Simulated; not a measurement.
**Dielectric function and optical constants of FeS2**

Wanted: where FeS2 starts to absorb, how strongly, and its refractive index.

Method: DFT, PBE, plane-wave PAW, default files, scalar-relativistic, independent-particle optical response without local fields.

### Step 1. The starting structure

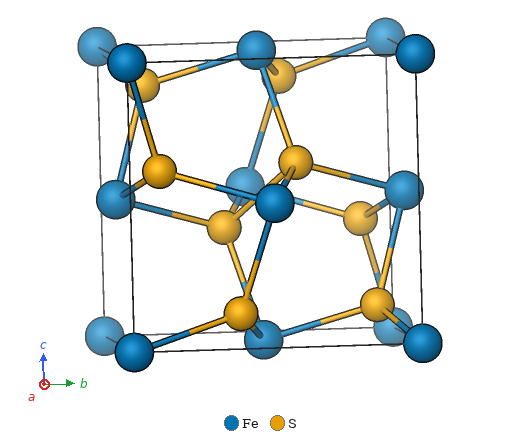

The starting structure, seen slightly off an axis (iron blue, sulfur orange). Bonds to atoms that aren't drawn are left out. Some periodic images of atoms are drawn too.

Coordinates:

```cif
data_structure
_symmetry_space_group_name_H-M 'Pa-3'
_symmetry_Int_Tables_number 205
_cell_length_a 5.4178
_cell_length_b 5.4178
_cell_length_c 5.4178
_cell_angle_alpha 90.000
_cell_angle_beta 90.000
_cell_angle_gamma 90.000
_cell_volume 159.03
loop_
_atom_site_label
_atom_site_type_symbol
_atom_site_symmetry_multiplicity
_atom_site_Wyckoff_symbol
_atom_site_fract_x
_atom_site_fract_y
_atom_site_fract_z
_atom_site_occupancy
Fe1 Fe 4 a 0.00000 0.50000 0.50000 1
S1 S 8 c 0.38482 0.11518 0.88482 1
```

### Step 2. Spectrum

With the density converged, the vertical transitions are summed over the zone.

input.yaml reads:

```yaml
crystal:
  lattice:
    - [5.4178, 0.0, 0.0]
    - [0.0, 5.4178, 0.0]
    - [0.0, 0.0, 5.4178]
  atoms:
    - { symbol: Fe, position: [0.0, 0.5, 0.5] }
    - { symbol: Fe, position: [0.5, 0.5, 0.0] }
    - { symbol: Fe, position: [0.5, 0.0, 0.5] }
    - { symbol: Fe, position: [0.0, 0.0, 0.0] }
    - { symbol: S, position: [0.38482, 0.11518, 0.88482] }
    - { symbol: S, position: [0.11518, 0.88482, 0.38482] }
    - { symbol: S, position: [0.88482, 0.38482, 0.11518] }
    - { symbol: S, position: [0.61518, 0.61518, 0.61518] }
    - { symbol: S, position: [0.61518, 0.88482, 0.11518] }
    - { symbol: S, position: [0.88482, 0.11518, 0.61518] }
    - { symbol: S, position: [0.11518, 0.61518, 0.88482] }
    - { symbol: S, position: [0.38482, 0.38482, 0.38482] }
kpoints:
  mp_grid: { grid: [4, 4, 4] }
scf:
  occupations: { method: fermi_dirac, width: 0.05 }
hamiltonian:
  xc: pbe
  pseudopotentials: { kind: paw }
output:
  optics:
    e_range: [0, 14]
    de: 0.05
    sigma: 0.15
    nscf_kmesh: { grid: [4, 4, 4] }
    bands: { spectra_wanted_up_to: 14 }
```

Command:

```console
> dft run input.yaml --threads 4 --pin off --max-ram 8192MiB --backend cpu --events-out ev --progress --plain --runs-dir out
```

Numbers of over 12 decimals in the logs are rounded to 6 here.

Log:

```text
Engine: dft, x86_64-unknown-linux-gnu
Pseudopotentials: kind: paw
Pseudopotential: Fe, paw, valence charge 16, recommended cutoff 420 eV (normal), Fe.paw
Pseudopotential: S, paw, valence charge 6, recommended cutoff 420 eV (normal), S.paw
Functional definition: PBE
  parameter kappa = 0.804
  parameter beta = 0.066725
  exchange = pbe_x(kappa = kappa, mu = beta*pi^2/3)
  correlation = pbe_c(beta = beta)
Crystal: 12 atoms, lattice volume = 159.026 Å³
Basis set: ecut = 420 eV, 3071 PW (Γ)
Bands: 68, of which v1, the nominal top of the filled ones, is band 56 counted from 1 (55 counted from 0)
Symmetry: 24 space group operations
Space group: Pa-3 (ITA 205), of the structure as read, at distance tolerance 5.4e-5 Å
k-points: 11 of 64
Non-local potential: Fe, projectors of the file, l = 0: 3, l = 1: 2, l = 2: 3, l = 3: 1
Non-local potential: S, projectors of the file, l = 0: 2, l = 1: 2, l = 2: 2
PAW form: soft (Blöchl's): semilocal exchange-correlation on the pseudo side does not see the compensation charge
PAW one-centre angular grid: Fe, 590 points (default); XC on 64 Gauss nodes
PAW one-centre angular grid: S, 110 points (default); XC on 64 Gauss nodes
Initial density: superposition of atomic densities (neutral atoms: chi_scale 0, normalization atom), corrected by the library's trained network
Initial wavefunctions: pseudopotential atomic-orbital guess
Functional: x = pbe(κ = 0.804, μ = 0.219515), c = pbe(β = 0.066725)
SCF iter   1: F=—  HF=-25144.686734 eV  |F-HF|=—  |Δ(HF+E_count)|=         —  Δρ=3.98e-3  dr2=9.28e-3  ethr=1.77e-3  ⟨swp⟩=7.4  Hψ=2956  notcnv=0
preconditioner: auto → Resta (q_TF=auto, 2.573 Å⁻¹)  ε∞=13.3  [insulator: Δε(μ)=0.626 eV  Ē_g=7.522 eV  σ=0.050 eV  W_gap=0.99  n_scr=32 (ndim 8)  ℏωp=26.3 eV  f_vac=0.000  D(μ)=0.02/eV (n_scr^D=0)  ε∞_Penn≈13.3]
SCF iter   2: F=—  HF=-25144.681094 eV  |F-HF|=—  |Δ(HF+E_count)|=   5.64e-3  Δρ=2.11e-3  dr2=2.37e-3  ethr=8.29e-6  ⟨swp⟩=2.0  Hψ=1309  notcnv=0
SCF iter   3: F=—  HF=-25144.681854 eV  |F-HF|=—  |Δ(HF+E_count)|=   7.60e-4  Δρ=6.64e-4  dr2=5.41e-4  ethr=2.11e-6  ⟨swp⟩=2.0  Hψ=1101  notcnv=0
SCF iter   4: F=—  HF=-25144.681864 eV  |F-HF|=—  |Δ(HF+E_count)|=   1.02e-5  Δρ=2.08e-4  dr2=6.61e-5  ethr=4.83e-7  ⟨swp⟩=1.9  Hψ=776  notcnv=0
SCF iter   5: F=—  HF=-25144.681871 eV  |F-HF|=—  |Δ(HF+E_count)|=   6.82e-6  Δρ=7.33e-5  dr2=9.10e-6  ethr=5.90e-8  ⟨swp⟩=1.5  Hψ=746  notcnv=0
SCF iter   6: F=—  HF=-25144.681863 eV  |F-HF|=—  |Δ(HF+E_count)|=   8.27e-6  Δρ=1.55e-5  dr2=2.69e-7  ethr=8.12e-9  ⟨swp⟩=2.1  Hψ=947  notcnv=0
SCF iter   7: F=—  HF=-25144.681863 eV  |F-HF|=—  |Δ(HF+E_count)|=   3.51e-8  Δρ=4.40e-6  dr2=1.88e-8  ethr=2.40e-10  ⟨swp⟩=2.4  Hψ=1086  notcnv=0
SCF iter   8: F=—  HF=-25144.681863 eV  |F-HF|=—  |Δ(HF+E_count)|=  9.02e-10  Δρ=1.12e-6  dr2=1.81e-9  ethr=1.68e-11  ⟨swp⟩=2.2  Hψ=957  notcnv=0
SCF iter   9: F=—  HF=-25144.681863 eV  |F-HF|=—  |Δ(HF+E_count)|=  8.00e-11  Δρ=1.54e-7  dr2=2.48e-11  ethr=1.62e-12  ⟨swp⟩=2.0  Hψ=1066  notcnv=0
SCF iter  10: F=-25144.681863 eV  HF=-25144.681863 eV  |F-HF|=3.64e-12  |Δ(HF+E_count)|=  1.09e-11  Δρ=4.03e-8  dr2=2.49e-12  ethr=1.00e-12  ⟨swp⟩=6.3  Hψ=1997  notcnv=0
SCF 1 converged in 10 iterations: F = -25144.681863 eV  dr2 = 2.49e-12
  greatest PAW one-centre occupation: 1.000 electrons in one spin orbital (limit 2), on the Fe atom at site 3 (counted from 0), in its partial waves of l = 0
NSCF: frozen V_eff on 11 k-points
output.optics: what the bands over the 124 summed would add to eps1, eps2 and the energy-loss function is held between a lower and an upper bound (7 Lanczos steps). eps1, eps2 and their loss function (loss_summed_bands) are given on every row as the summed bands alone make them. Along an axis, on a row where the two bounds hold the loss function to about 1 % of the greater of itself and 0.5 % of |1/eps|, its cell (loss_completed) is given, with the completed eps1 and eps2 that it is formed of (a cell that is left empty reads nan in the table and null in the record). The two bounds hold it so along every axis on all 281 rows up to 14.000 eV. [rest of the remark cut]
SCF converged after 10 iterations
Free energy (F): -25144.681863 eV
Harris-Foulkes:  -25144.681863 eV  (|F-HF|=3.64e-12)
Internal energy: -25144.681486 eV  (E = F + TS)
E sigma→0 (E₀):  -25144.681674 eV
Entropy (-TS):   -0.000377 eV (-0.031 meV/atom)
Fermi energy:    13.103920 eV
--- Per-component energies (eV) ---
  E_band       = -928.145839
  E_kinetic    = 2291.153392
  E_local      = -11957.116587  (includes V_loc(G=0)·N_el)
  E_nonlocal   = 1083.227718
  E_hartree    = 5099.197524
  E_xc         = -1259.957736
  E_vxc        = -1323.498942  (∫ρ·V_xc dr)
  E_paw        = -10258.389161  (= ΣΔE_a)
  E_vpaw       = -1220.310088  (= ΣTr[D̂ρ^β])
  E_aug_tail   = 0.003462  (compensation charges beyond the density's cutoff)
  E_ewald      = -10142.800096
  E_smearing   = -0.000377  (= −TS)
  E_closure    = -0.000000  (closes the sum)
  Σ components = -25144.681863   (vs F -25144.681863, Δ=0.00e0)
--- Band table (eV; the first three rows and the last of 11) ---
  k-point 0: bands = [... 52 lower, 12.4088, 12.4088, 12.4088, 12.6736, 13.3092, 14.2665, 14.2665, 14.2665, ... 8 higher]
  k-point 1: bands = [... 52 lower, 12.4046, 12.4888, 12.5669, 12.6995, 13.8442, 14.1518, 14.2911, 14.4165, ... 8 higher]
  k-point 2: bands = [... 52 lower, 12.5726, 12.5726, 12.7025, 12.7025, 14.2723, 14.2723, 14.4400, 14.4400, ... 8 higher]
  k-point 10: bands = [... 52 lower, 12.3704, 12.3704, 12.3704, 12.3704, 14.1661, 14.1661, 14.1661, 14.1661, ... 8 higher]
```

Wall time 32 s (4 threads of Intel Xeon Platinum 8488C (Sapphire Rapids), shared host); peak memory 1.9 GiB.

This run has no spin polarisation, although Fe can carry a moment.

This step gave:

- electronic dielectric constant ε∞, mean over x, y and z (by symmetry where fewer were run): 20.62
- absorption onset, first axis (α over 10⁴ cm⁻¹, or the direct gap if that lies higher): 1.243 eV
- main peak of Im epsilon, first axis: 2.045 eV
- photocurrent from vertical transitions in a film 500 nm thick on a perfect mirror (two passes), AM1.5G, no front reflection, all carriers collected: 41.18 mA/cm²
- least direct gap on the mesh: 0.6356 eV
- bands summed: 124
- spectra valid up to: 22.08 eV
- program's estimate of the k-sum error in Im epsilon: 0.07 %
- electrons in the f-sum: 62.27

The Im ε, any direction has structure finer than the step of the table below, so its rows give means over 1 eV, whole bins alone (the curve runs from 0 to 14 eV). Peaks (eV: height): 2.0: 31.9.

Table of Im ε, any direction by photon energy; means over each step:

| photon energy (eV) | Im ε, any direction |
| --- | --- |
| 1 | 0.813 |
| 2 | 24.6 |
| 3 | 19.4 |
| 4 | 14.0 |
| 5 | 9.90 |
| 6 | 7.63 |
| 7 | 7.70 |
| 8 | 5.03 |
| 9 | 6.90 |
| 10 | 6.64 |
| 11 | 4.79 |
| 12 | 3.37 |
| 13 | 2.61 |

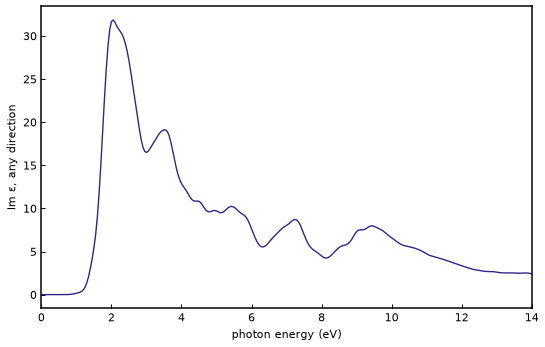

Im ε, any direction, plotted against photon energy.

Re ε, any direction against photon energy:

| photon energy (eV) | Re ε, any direction |
| --- | --- |
| 0 | 20.6 |
| 1 | 24.6 |
| 2 | 26.0 |
| 3 | 5.34 |
| 4 | -0.911 |
| 5 | 0.779 |
| 6 | -1.91 |
| 7 | 1.06 |
| 8 | -0.494 |
| 9 | 1.48 |
| 10 | -2.20 |
| 11 | -2.68 |
| 12 | -2.55 |
| 13 | -1.94 |
| 14 | -1.99 |

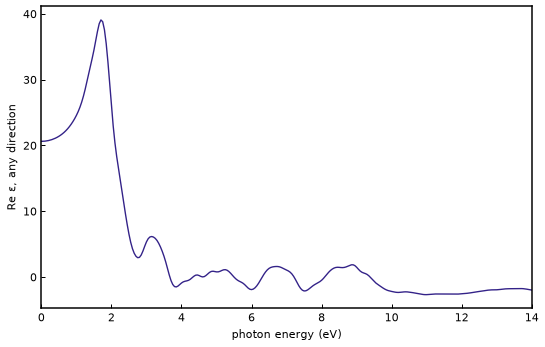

Re ε, any direction against photon energy.

The reflectivity at normal incidence, any direction has structure finer than the step of the table below, so its rows give means over 0.5 eV, whole bins alone (the curve runs from 0 to 14 eV). Peaks (eV: height): 1.95: 56.8, 3.70: 52.2, 5.95: 44.4, 7.45: 44.1, 12.15: 48.2.

The reflectivity at normal incidence, any direction by photon energy; means over each step:

| photon energy (eV) | reflectivity at normal incidence, any direction (%) |
| --- | --- |
| 0.5 | 41.6 |
| 1.0 | 44.3 |
| 1.5 | 50.8 |
| 2.0 | 56.3 |
| 2.5 | 54.9 |
| 3.0 | 47.7 |
| 3.5 | 50.3 |
| 4.0 | 48.3 |
| 4.5 | 42.9 |
| 5.0 | 39.9 |
| 5.5 | 42.0 |
| 6.0 | 42.1 |
| 6.5 | 31.3 |
| 7.0 | 36.3 |
| 7.5 | 42.4 |
| 8.0 | 31.6 |
| 8.5 | 27.3 |
| 9.0 | 32.9 |
| 9.5 | 39.9 |
| 10.0 | 44.0 |
| 10.5 | 44.3 |
| 11.0 | 46.2 |
| 11.5 | 46.9 |
| 12.0 | 48.1 |
| 12.5 | 46.8 |
| 13.0 | 44.6 |
| 13.5 | 43.3 |

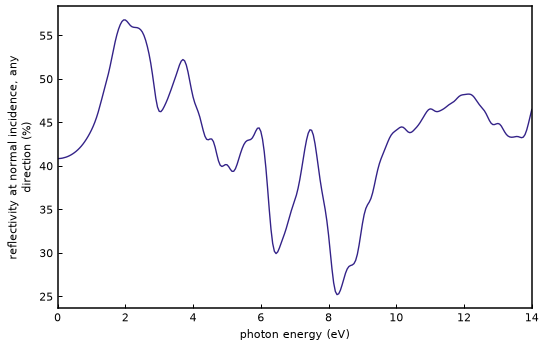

Reflectivity at normal incidence, any direction, plotted against photon energy.

The refractive index n and extinction k by photon energy:

| photon energy (eV) | n | k |
| --- | --- | --- |
| 0 | 4.54 | 0 |
| 1 | 4.96 | 0.0156 |
| 2 | 5.79 | 2.73 |
| 3 | 3.37 | 2.45 |
| 4 | 2.45 | 2.63 |
| 5 | 2.29 | 2.12 |
| 6 | 1.72 | 2.21 |
| 7 | 2.14 | 1.88 |
| 8 | 1.42 | 1.58 |
| 9 | 2.12 | 1.73 |
| 10 | 1.54 | 2.14 |
| 11 | 1.17 | 2.01 |
| 12 | 0.910 | 1.84 |
| 13 | 0.809 | 1.61 |
| 14 | 0.752 | 1.60 |

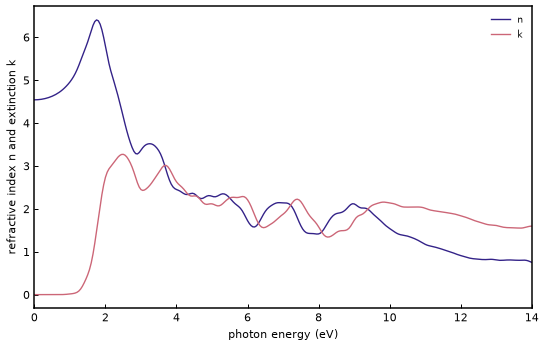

Refractive index n and extinction k against photon energy.

Values under 1 per cm are given as 1. Table of absorption coefficient, any direction by photon energy:

| photon energy (eV) | absorption coefficient, any direction (1/cm) |
| --- | --- |
| 0.00 | 1 |
| 1.00 | 1585 |
| 2.00 | 5.5e5 |
| 3.00 | 7.4e5 |
| 4.00 | 1.1e6 |
| 5.00 | 1.1e6 |
| 6.00 | 1.3e6 |
| 7.00 | 1.3e6 |
| 8.00 | 1.3e6 |
| 9.00 | 1.6e6 |
| 10.00 | 2.2e6 |
| 11.00 | 2.2e6 |
| 12.00 | 2.2e6 |
| 13.00 | 2.1e6 |
| 14.00 | 2.3e6 |

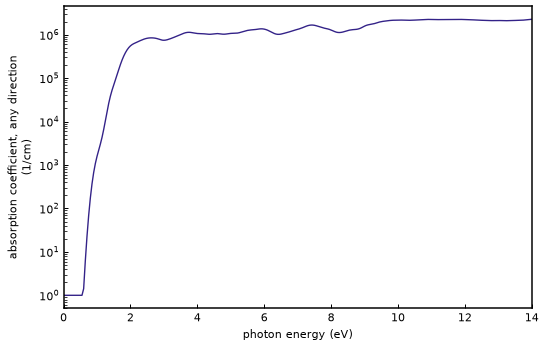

Absorption coefficient, any direction, plotted against photon energy.

At chosen wavelengths:

| wavelength (nm) | n | k | R (%) | 1/α |
| --- | --- | --- | --- | --- |
| 800 | 6.02 | 0.581 | 51.4 | 110 nm |
| 633 | 5.96 | 2.589 | 56.8 | 19 nm |
| 450 | 3.42 | 2.962 | 51.7 | 12 nm |
| 405 | 3.43 | 2.431 | 46.3 | 13 nm |
| 365 | 3.46 | 2.718 | 49.3 | 11 nm |
| 248 | 2.29 | 2.116 | 40.1 | 9.3 nm |
| 193 | 1.84 | 1.567 | 30.1 | 9.8 nm |

Rows near the edge hang on the gap, which this functional as a rule makes too small, and phonon-assisted absorption is left out.

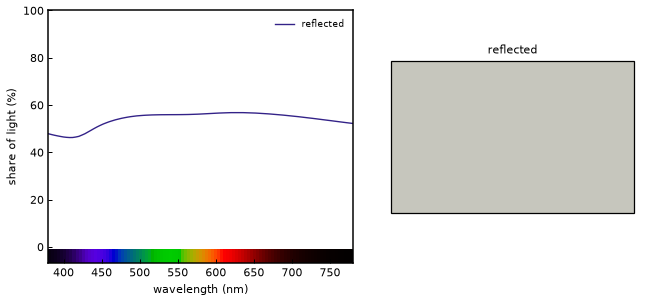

Light reflected across the visible range, with the colour that it makes of daylight (sRGB).

A polished face would reflect 56 % of daylight and look light grey (CIE x = 0.319, y = 0.339 under D65).

The f-sum over the summed bands holds 62.3 of the cell's 112 electrons outside the frozen cores. Up to 14 eV the strength has a mean oscillator energy of 4.6 eV, well above the main peak, so higher transitions carry much of it.

### Step 3. Outcome

| Item | Value |
| --- | --- |
| electronic dielectric constant ε∞, mean over x, y and z (by symmetry where fewer were run) (independent particles) | 20.6 |
| absorption onset, first axis (α over 10⁴ cm⁻¹, or the direct gap if that lies higher) | 1.24 eV |
| main peak of Im epsilon, first axis | 2.05 eV |
| photocurrent from vertical transitions in a film 500 nm thick on a perfect mirror (two passes), AM1.5G, no front reflection, all carriers collected | 41.2 mA/cm² |

In words: At this level (PBE, independent particles) FeS2 has ε∞ = 20.6 and n = 4.78 at 1550 nm; absorption sets in near 1.2 eV, and Im ε peaks at 2.0 eV. The absorption coefficient passes 10⁴ cm⁻¹ only at 1.24 eV, 0.61 eV above the least direct gap: the lowest transitions are weak or forbidden for this polarisation, or few states take part. Distinct maxima of Im ε, read by a parabola through the highest points, lie at 2.05 eV (32), 3.52 eV (19), 7.24 eV (8.7) and 9.43 eV (8.0). The f-sum over the summed bands holds 62.3 of the cell's 112 electrons outside the frozen cores. Up to 14 eV the strength has a mean oscillator energy of 4.6 eV, well above the main peak, so higher transitions carry much of it. A polished face would reflect 56 % of daylight and look light grey (CIE x = 0.319, y = 0.339 under D65). Excitons and phonon-assisted transitions are missing, and so are local fields; PBE gaps are as a rule too small, which pulls the onset down and ε∞ up. In the base run ε includes the program's bounded estimate of what the bands above those summed add. The run has no spin polarisation; magnetic order or correlation, untested here, could change the spectrum.

[Logs are printed without paths, hosts, clocks, repeated set-up lines and the standing remarks that a program may print on its own settings, such as how far it seeks lower states.]

[Hosts, paths, dates, database ids (printed as entryN), source tags and the programs' standing remarks are cut or masked in the printed files.]
